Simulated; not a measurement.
# CaSi₂: zone-centre modes as displacements

CaSi₂, trigonal, space group R3̄m (No. 166). The arrows show how the atoms move in three of the vibrations at the zone centre; half a period later all arrows turn round. Modes computed with LDA by linear response, at the computed lattice constants.

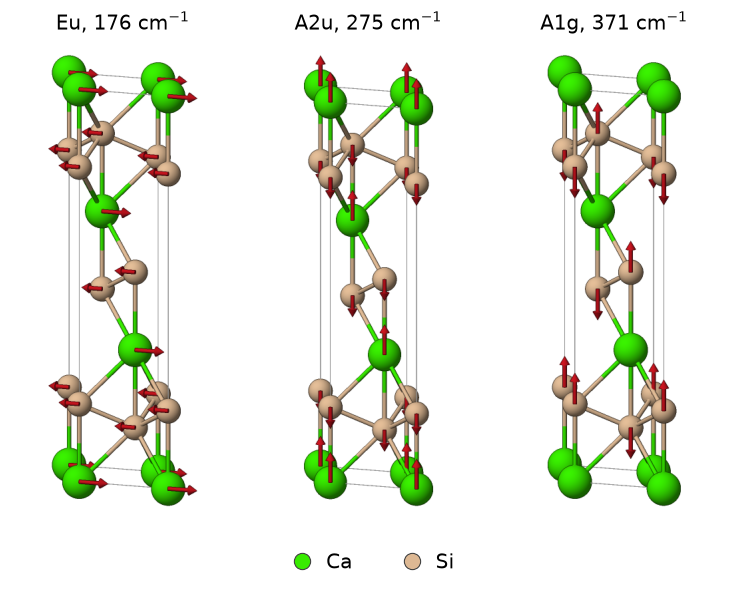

- The Eu mode at 176 cm⁻¹ is twofold, so the motion can also point elsewhere; in it Ca has 58 % of the kinetic energy.
- The A2u mode at 275 cm⁻¹: Ca has 58 % of the kinetic energy.
- The A1g mode at 371 cm⁻¹: only Si atoms move.

The run (DFPT phonons, LDA, CaSi2, 3 atoms, k-mesh 15×15×15, cutoff 420 eV) took 25 s on 8 threads of AMD EPYC 9R45 (Zen 5), shared host.
